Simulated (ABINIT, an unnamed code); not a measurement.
## Cu2O (Cuprite): G0W0 on several meshes in ABINIT

How does the mesh move the gap of Cu2O (Cuprite)?

Main program and level: ABINIT 10.8.3; LDA and many-body steps on it, plane waves.

The database entry behind the starting cell differs from later determinations by our own check (0.1 to 0.3 % short, probably kX units), so it need not match the best structure at ambient conditions.

In doubt: a PseudoDojo file used here is known to give poor structures and forces, which bears on pressures, cells, forces and phonons.

## Step 1: The starting structure

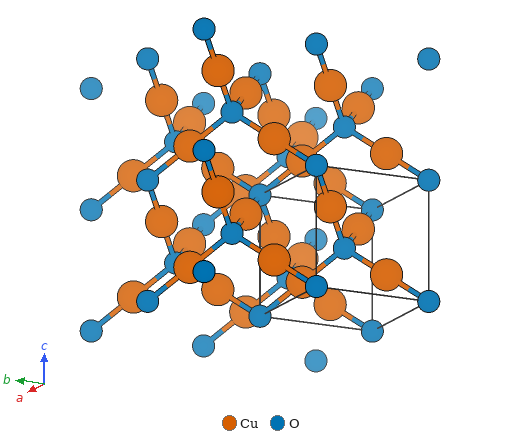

The cell as given, from a free direction (copper orange, oxygen blue). 2×2×2 cells are drawn. Bonds to atoms that aren't drawn are left out. Some periodic images of atoms are drawn too.

Coordinates:

```cif
data_structure
_symmetry_space_group_name_H-M 'Pn-3m:1'
_symmetry_Int_Tables_number 224
_cell_length_a 4.2600
_cell_length_b 4.2600
_cell_length_c 4.2600
_cell_angle_alpha 90.000
_cell_angle_beta 90.000
_cell_angle_gamma 90.000
_cell_volume 77.31
loop_
_atom_site_label
_atom_site_type_symbol
_atom_site_symmetry_multiplicity
_atom_site_Wyckoff_symbol
_atom_site_fract_x
_atom_site_fract_y
_atom_site_fract_z
_atom_site_occupancy
Cu1 Cu 4 b 0.25000 0.25000 0.25000 1
O1 O 2 a 0.00000 0.00000 0.00000 1
```

The cell and positions come from the Crystallography Open Database and are kept as given unless a step says otherwise.

## Step 2: Empty states on the mesh, 4×4×4 mesh, 437 bands

This step: ABINIT 10.8.3; DFT, LDA, plane waves, norm-conserving pseudopotentials.

The sums over transitions need many empty states on a uniform mesh; this step solves for them.

run.abi

```
acell 3*1.0 Angstrom
rprim 
  4.260000000000 0.000000000000 0.000000000000
  0.000000000000 4.260000000000 0.000000000000
  0.000000000000 0.000000000000 4.260000000000
ntypat 2
znucl 29 8
natom 6
typat 1 1 1 1 2 2
xred 
  0.250000000000 0.250000000000 0.250000000000
  0.250000000000 0.750000000000 0.750000000000
  0.750000000000 0.750000000000 0.250000000000
  0.750000000000 0.250000000000 0.750000000000
  0.000000000000 0.000000000000 0.000000000000
  0.500000000000 0.500000000000 0.500000000000
pp_dirpath "pseudos"
pseudos "Cu.upf, O.upf"
ecut 38
ngkpt 4 4 4
nshiftk 1
shiftk 0 0 0
kptopt 1
chksymbreak 0
iscf -2
irdden 1
istwfk *1
nband 437
nbdbuf 38
tolwfr 1e-09
nstep 60
prtvol 0
indata_prefix "in"
outdata_prefix "out"
tmpdata_prefix "tmp"
```

The run is started by

```console
OMP_NUM_THREADS=1 mpirun -n 16 abinit run.abi > log
```

Numbers of over 12 decimals in the logs are rounded to 6 here.

Output:

```text
.Version 10.8.3 of ABINIT. v10.8.2 released Aug 2026.

 Symmetries : space group Pn -3 m (#224); Bravais cP (primitive cubic)
[... echo of the input left out ...]
== DATASET  1 ==================================================================
-   mpi_nproc: 16, omp_nthreads: 1 (-1 if OMP is not activated)
-    --> not optimal distribution: autoparal keyword recommended in input file <--

--- !DatasetInfo
iteration_state: {dtset: 1, }
dimensions: {natom: 6, nkpt: 10, mband: 437, nsppol: 1, nspinor: 1, nspden: 1, mpw: 5904, }
cutoff_energies: {ecut:  38.0, pawecutdg:  -1.0, }
[...]
5.91735    5.92447    5.92447    5.92448    5.92698    5.92702    5.94193    5.94194
   5.94195    5.94196    5.94197    5.94218    5.96728    5.96737    5.96912    5.97821
   5.97873    5.99000    5.99178    6.00097    6.00956
 prteigrs : prtvol=0 or 1, do not print more k-points.

== END DATASET(S) ==============================================================
================================================================================

 -outvars: echo values of variables after computation  --------
            nband         437
             nkpt          10
          spgroup         224
 [... the other variables as echoed above ...]

 Calculation completed.
```

The job ended after 5.5 min (16 MPI ranks of Arm Neoverse N1, shared host; peak memory 1.5 GiB).

This step gave:

- gap: 0.5080 eV
- k of the valence top: 0, 0, 0
- k of the conduction bottom: 0, 0, 0
- least direct gap: 0.5080 eV
- k points computed: 10
- lowest point of the top converged band, above the valence top: 149.0471 eV

On this mesh the gap is 0.508 eV.

The density comes from a self-consistent run that is not shown.

## Step 3: Screening, 4×4×4 mesh, 188 bands, screening to 141.5 eV

The RPA dielectric matrix is built and inverted for each q.

This step: RPA screening on LDA, plane waves, norm-conserving pseudopotentials.

run.abi, as its differences from that of step 2:

```diff
@@ -24,10 +24,11 @@
 chksymbreak 0
-iscf -2
-irdden 1
 istwfk *1
-nband 437
-nbdbuf 38
-tolwfr 1e-09
-nstep 60
-prtvol 0
+occopt 1
+irdwfk 1
+optdriver 3
+nband 188
+ecuteps 5.2
+inclvkb 2
+awtr 1
+symchi 1
 indata_prefix "in"
```

Output:

```text
.Version 10.8.3 of ABINIT. v10.8.2 released Aug 2026.

 Symmetries : space group Pn -3 m (#224); Bravais cP (primitive cubic)
[... echo of the input left out ...]
== DATASET  1 ==================================================================
-   mpi_nproc: 16, omp_nthreads: 1 (-1 if OMP is not activated)

--- !DatasetInfo
iteration_state: {dtset: 1, }
dimensions: {natom: 6, nkpt: 10, mband: 188, nsppol: 1, nspinor: 1, nspden: 1, mpw: 5904, }
cutoff_energies: {ecut:  38.0, pawecutdg:  -1.0, }
electrons: {nelect:   8.80000000E+01, charge:   0.00000000E+00, occopt:   1.00000000E+00, tsmear:   1.00000000E-02, }

 SCREENING: Calculation of the susceptibility and dielectric matrices

 Based on a program developped by R.W. Godby, V. Olevano, G. Onida, and L. Reining.
 Incorporated in ABINIT by V. Olevano, G.-M. Rignanese, and M. Torrent.
.Using double precision arithmetic ; gwpc =  8

[... cell and pseudopotentials left out ...]
--------------------------------------------------------------------------------

 ==== K-mesh for the wavefunctions ====
 Number of points in the irreducible wedge :    10
[... list of points left out ...]
 Together with 48 symmetry operations and time-reversal symmetry
 yields    64 points in the full Brillouin Zone.

 ==== Q-mesh for the screening function ====
 Number of points in the irreducible wedge :    10
[... list of points left out ...]
 Together with 48 symmetry operations and time-reversal symmetry
 yields    64 points in the full Brillouin Zone.

 setmesh: FFT mesh size selected  =    32x   32x   32
          total number of points  =        32768

 vcoul_init : cutoff-mode = AUXILIARY_FUNCTION
 q-points for optical limit:   1
     1)      0.000010    0.000020    0.000030

- screening: taking advantage of time-reversal symmetry
- Maximum band index for partially occupied states nbvw = 44
- Remaining bands to be divided among processors   nbcw = 144
- Number of bands treated by each node ~9

 Number of electrons calculated from density =   88.0000; Expected =   88.0000
 average of density, n =  0.168678
 r_s =    1.1228
 omega_plasma =   39.6172 [eV]

 calculating chi0 at frequencies [eV] :
  1    0.000000E+00    0.000000E+00
  2    0.000000E+00    3.961724E+01

--------------------------------------------------------------------------------
  q-point number  1        q = ( 0.000000, 0.000000, 0.000000) [r.l.u.]
--------------------------------------------------------------------------------
[... chi0 elements left out ...]
 For q-point:  0.000010 0.000020 0.000030
  dielectric constant =  11.4050
  dielectric constant without local fields =  12.0854

  Average fulfillment of the sum rule on Im[epsilon] for q-point    1 :     39.80  [%]
[... wings left out ...]
  q-point number  2        q = ( 0.250000, 0.000000, 0.000000) [r.l.u.]
--------------------------------------------------------------------------------
[... chi0 elements left out ...]
  Average fulfillment of the sum rule on Im[epsilon] for q-point    2 :     47.44  [%]

 [... 8 further q-points ...]
```

Elapsed: 5.1 min, on 16 MPI ranks; peak memory 7.1 GiB; 82 min of CPU time.

Numbers from this step:

| Quantity | Value |
| --- | --- |
| ε∞ with local fields, on this mesh, along the program's q direction | 11.40 |
| the same without local fields | 12.09 |
| plasma frequency | 39.62 eV |
| plane waves in the screening matrix | 305 |

Local fields lower ε∞ by 6 %.

## Step 4: 4×4×4

The self-energy is evaluated for the states that the input lists, and the levels follow from it, in one-shot runs by the linearised quasiparticle equation.

This step: G0W0 on LDA, plane waves, norm-conserving pseudopotentials.

run.abi, as its differences from that of step 3:

```diff
@@ -27,8 +27,15 @@
 irdwfk 1
-optdriver 3
+optdriver 4
 nband 188
+gwcalctyp 0
+ecutsigx 38
+symsigma 1
+nkptgw 1
+kptgw 
+  0.0000000000 0.0000000000 0.0000000000
+bdgw 
+  42 47
 ecuteps 5.2
-inclvkb 2
-awtr 1
-symchi 1
+irdscr 1
+ppmodel 1
 indata_prefix "in"
```

Output:

```text
.Version 10.8.3 of ABINIT. v10.8.2 released Aug 2026.

 Symmetries : space group Pn -3 m (#224); Bravais cP (primitive cubic)
[... echo of the input left out ...]
== DATASET  1 ==================================================================
-   mpi_nproc: 16, omp_nthreads: 1 (-1 if OMP is not activated)

--- !DatasetInfo
iteration_state: {dtset: 1, }
dimensions: {natom: 6, nkpt: 10, mband: 188, nsppol: 1, nspinor: 1, nspden: 1, mpw: 5904, }
cutoff_energies: {ecut:  38.0, pawecutdg:  -1.0, }
electrons: {nelect:   8.80000000E+01, charge:   0.00000000E+00, occopt:   1.00000000E+00, tsmear:   1.00000000E-02, }

 SIGMA: Calculation of the GW corrections

 Based on a program developped by R.W. Godby, V. Olevano, G. Onida, and L. Reining.
 Incorporated in ABINIT by V. Olevano, G.-M. Rignanese, and M. Torrent.
.Using double precision arithmetic ; gwpc =  8

[... cell and pseudopotentials left out ...]
--------------------------------------------------------------------------------

 ==== K-mesh for the wavefunctions ====
 Number of points in the irreducible wedge :    10
[... list of points left out ...]
 Together with 48 symmetry operations and time-reversal symmetry
 yields    64 points in the full Brillouin Zone.

 ==== Q-mesh for screening function ====
 Number of points in the irreducible wedge :    10
[... list of points left out ...]
 Together with 48 symmetry operations and time-reversal symmetry
 yields    64 points in the full Brillouin Zone.

 vcoul_init : cutoff-mode = AUXILIARY_FUNCTION
 q-points for optical limit:   1
     1)      0.000010    0.000020    0.000030
 setmesh: FFT mesh size selected  =    48x   48x   48
          total number of points  =       110592

 Number of electrons calculated from density =   88.0000; Expected =   88.0000
 average of density, n =  0.168678
 r_s =    1.1228
 omega_plasma =   39.6172 [eV]

 === KS Band Gaps ===
  >>>> For spin  1
   Minimum direct gap =   0.5079 [eV], located at k-point      :   0.0000  0.0000  0.0000
   Fundamental gap    =   0.5079 [eV], Top of valence bands at :   0.0000  0.0000  0.0000
                                       Bottom of conduction at :   0.0000  0.0000  0.0000
 SIGMA fundamental parameters:
 PLASMON POLE MODEL  1
 number of plane-waves for SigmaX                 5743
 number of plane-waves for SigmaC and W            305
 number of plane-waves for wavefunctions          5743
 number of bands                                   188
 number of independent spin polarizations            1
 number of spinorial components                      1
 number of k-points in IBZ                          10
 number of q-points in IBZ                          10
 number of symmetry operations                      48
 number of k-points in BZ                           64
 number of q-points in BZ                           64
 number of frequencies for dSigma/dE                 9
 frequency step for dSigma/dE [eV]                0.25
 number of omega for Sigma on real axis              0
 max omega for Sigma on real axis  [eV]           0.00
 zcut for avoiding poles [eV]                     0.10

 EPSILON^-1 parameters (SCR file):
 dimension of the eps^-1 matrix on file            305
 dimension of the eps^-1 matrix used               305
 number of plane-waves for wavefunctions          5743
 number of bands                                   188
 number of q-points in IBZ                          10
 number of frequencies                               2
 number of real frequencies                          1
 number of imag frequencies                          1

 matrix elements of self-energy operator (all in [eV])

 Perturbative Calculation

--- !SelfEnergy_ee
iteration_state: {dtset: 1, }
kpoint     : [   0.000,    0.000,    0.000, ]
spin       : 1
KS_gap     :    0.508
QP_gap     :    1.378
Delta_QP_KS:    0.870
data: !SigmaeeData |
     Band     E0 <VxcDFT>   SigX SigC(E0)      Z dSigC/dE  Sig(E)    E-E0       E
       42   5.725 -29.288 -35.274   6.079   0.753  -0.329 -29.218   0.070   5.795
       43   5.725 -29.288 -35.274   6.079   0.753  -0.329 -29.218   0.070   5.795
       44   5.725 -29.288 -35.274   6.079   0.753  -0.329 -29.218   0.070   5.795
       45   6.232 -27.936 -25.506  -1.194   0.760  -0.315 -26.996   0.940   7.173
       46   6.919 -10.402  -6.506  -3.550   0.823  -0.215 -10.117   0.285   7.204
       47   6.919 -10.402  -6.506  -3.550   0.823  -0.215 -10.117   0.285   7.204

== END DATASET(S) ==============================================================
================================================================================

 -outvars: echo values of variables after computation  --------
           etotal      0.0000000000E+00
            nband         188
             nkpt          10
          spgroup         224
 [... the other variables as echoed above ...]

 Calculation completed.
```

It took 12 s on 16 MPI ranks; peak memory 3.6 GiB; 3 min of CPU time.

Numbers from this step:

* G0W0 gap on the points computed: 1.378 eV
* starting gap on the mesh: 0.5080 eV
* k of the valence top: 0, 0, 0
* k of the conduction bottom: 0, 0, 0
* Z at the valence top: 0.753
* Z at the conduction bottom: 0.76
* least direct G0W0 gap on the computed points: 1.378 eV

The gap on the mesh goes from 0.51 eV to 1.38 eV, a correction of +0.87 eV.

## Step 5: Empty states on the mesh, 2×2×2 mesh, 206 bands

This step: DFT, LDA, plane waves, norm-conserving pseudopotentials.

run.abi, as its differences from that of step 4:

```diff
@@ -19,3 +19,3 @@
 ecut 38
-ngkpt 4 4 4
+ngkpt 2 2 2
 nshiftk 1
@@ -24,18 +24,10 @@
 chksymbreak 0
+iscf -2
+irdden 1
 istwfk *1
-occopt 1
-irdwfk 1
-optdriver 4
-nband 188
-gwcalctyp 0
-ecutsigx 38
-symsigma 1
-nkptgw 1
-kptgw 
-  0.0000000000 0.0000000000 0.0000000000
-bdgw 
-  42 47
-ecuteps 5.2
-irdscr 1
-ppmodel 1
+nband 206
+nbdbuf 18
+tolwfr 1e-09
+nstep 60
+prtvol 0
 indata_prefix "in"
```

Output:

```text
.Version 10.8.3 of ABINIT. v10.8.2 released Aug 2026.

 Symmetries : space group Pn -3 m (#224); Bravais cP (primitive cubic)
[... echo of the input left out ...]
== DATASET  1 ==================================================================
-   mpi_nproc: 16, omp_nthreads: 1 (-1 if OMP is not activated)
-    --> not optimal distribution: autoparal keyword recommended in input file <--

--- !DatasetInfo
iteration_state: {dtset: 1, }
dimensions: {natom: 6, nkpt: 4, mband: 206, nsppol: 1, nspinor: 1, nspden: 1, mpw: 5904, }
cutoff_energies: {ecut:  38.0, pawecutdg:  -1.0, }
[...]
2.97519    2.99353    2.99353    3.10648    3.10648    3.10648    3.11989    3.11989
   3.11989    3.12517    3.12517    3.18248    3.18248    3.18248    3.22415    3.22415
   3.22415    3.25666    3.25666    3.25667    3.32773    3.33052
 prteigrs : prtvol=0 or 1, do not print more k-points.

== END DATASET(S) ==============================================================
================================================================================

 -outvars: echo values of variables after computation  --------
            nband         206
             nkpt           4
          spgroup         224
 [... the other variables as echoed above ...]

 Calculation completed.
```

Run time: 2.2 min. Hardware: 16 MPI ranks; peak memory 1.1 GiB; 34 min of CPU time.

This step gave:

* gap: 0.5080 eV
* k of the valence top: 0, 0, 0
* k of the conduction bottom: 0, 0, 0
* least direct gap: 0.5080 eV
* k points computed: 4
* lowest point of the top converged band, above the valence top: 78.8072 eV

On this mesh the gap is 0.508 eV.

## Step 6: Screening, 2×2×2 mesh, 188 bands, screening to 141.5 eV

This step: RPA screening on LDA, plane waves, norm-conserving pseudopotentials.

run.abi, as its differences from that of step 5:

```diff
@@ -24,10 +24,11 @@
 chksymbreak 0
-iscf -2
-irdden 1
 istwfk *1
-nband 206
-nbdbuf 18
-tolwfr 1e-09
-nstep 60
-prtvol 0
+occopt 1
+irdwfk 1
+optdriver 3
+nband 188
+ecuteps 5.2
+inclvkb 2
+awtr 1
+symchi 1
 indata_prefix "in"
```

Output:

```text
.Version 10.8.3 of ABINIT. v10.8.2 released Aug 2026.

 Symmetries : space group Pn -3 m (#224); Bravais cP (primitive cubic)
[... echo of the input left out ...]
== DATASET  1 ==================================================================
-   mpi_nproc: 16, omp_nthreads: 1 (-1 if OMP is not activated)

--- !DatasetInfo
iteration_state: {dtset: 1, }
dimensions: {natom: 6, nkpt: 4, mband: 188, nsppol: 1, nspinor: 1, nspden: 1, mpw: 5904, }
cutoff_energies: {ecut:  38.0, pawecutdg:  -1.0, }
electrons: {nelect:   8.80000000E+01, charge:   0.00000000E+00, occopt:   1.00000000E+00, tsmear:   1.00000000E-02, }

 SCREENING: Calculation of the susceptibility and dielectric matrices

 Based on a program developped by R.W. Godby, V. Olevano, G. Onida, and L. Reining.
 Incorporated in ABINIT by V. Olevano, G.-M. Rignanese, and M. Torrent.
.Using double precision arithmetic ; gwpc =  8

[... cell and pseudopotentials left out ...]
--------------------------------------------------------------------------------

 ==== K-mesh for the wavefunctions ====
 Number of points in the irreducible wedge :     4
[... list of points left out ...]
 Together with 48 symmetry operations and time-reversal symmetry
 yields     8 points in the full Brillouin Zone.

 ==== Q-mesh for the screening function ====
 Number of points in the irreducible wedge :     4
[... list of points left out ...]
 Together with 48 symmetry operations and time-reversal symmetry
 yields     8 points in the full Brillouin Zone.

 setmesh: FFT mesh size selected  =    32x   32x   32
          total number of points  =        32768

 vcoul_init : cutoff-mode = AUXILIARY_FUNCTION
 q-points for optical limit:   1
     1)      0.000010    0.000020    0.000030

- screening: taking advantage of time-reversal symmetry
- Maximum band index for partially occupied states nbvw = 44
- Remaining bands to be divided among processors   nbcw = 144
- Number of bands treated by each node ~9

 Number of electrons calculated from density =   88.0000; Expected =   88.0000
 average of density, n =  0.168678
 r_s =    1.1228
 omega_plasma =   39.6172 [eV]

 calculating chi0 at frequencies [eV] :
  1    0.000000E+00    0.000000E+00
  2    0.000000E+00    3.961724E+01

--------------------------------------------------------------------------------
  q-point number  1        q = ( 0.000000, 0.000000, 0.000000) [r.l.u.]
--------------------------------------------------------------------------------
[... chi0 elements left out ...]
 For q-point:  0.000010 0.000020 0.000030
  dielectric constant =  30.8545
  dielectric constant without local fields =  32.7013

  Average fulfillment of the sum rule on Im[epsilon] for q-point    1 :     39.50  [%]
[... wings left out ...]
  q-point number  2        q = ( 0.500000, 0.000000, 0.000000) [r.l.u.]
--------------------------------------------------------------------------------
[... chi0 elements left out ...]
  Average fulfillment of the sum rule on Im[epsilon] for q-point    2 :     43.91  [%]

 [... 2 further q-points ...]
```

Run time: 44 s. Hardware: 16 MPI ranks; peak memory 3.8 GiB.

This step gave:

- ε∞ with local fields, on this mesh, along the program's q direction: 30.85
- the same without local fields: 32.70
- plasma frequency: 39.62 eV
- plane waves in the screening matrix: 305

(Continued in part 2 of 2.)

[Paths, hosts, dates, memory and timing lines, banners, echoed tables and standing remarks are left out of the program output.]

[Logs are printed without paths, hosts, clocks, repeated set-up lines and the standing remarks that a program may print on its own settings, such as how far it seeks lower states.]

[Runs of the session that timed out or met a known fault of the program may be left out.]

[Hosts, paths, dates, database ids (printed as entryN), source tags and the programs' standing remarks are cut or masked in the printed files.]

[G0W0 gaps are taken among the corrected bands and points alone; a level outside them can change the order at an edge.]

[Where the unnamed code stands beside ABINIT at settings called matched, ABINIT's density can come from a denser mesh and the files from another edition; pairs whose starting gaps differed by over 0.03 eV were left out, so agreement reads better than it is.]
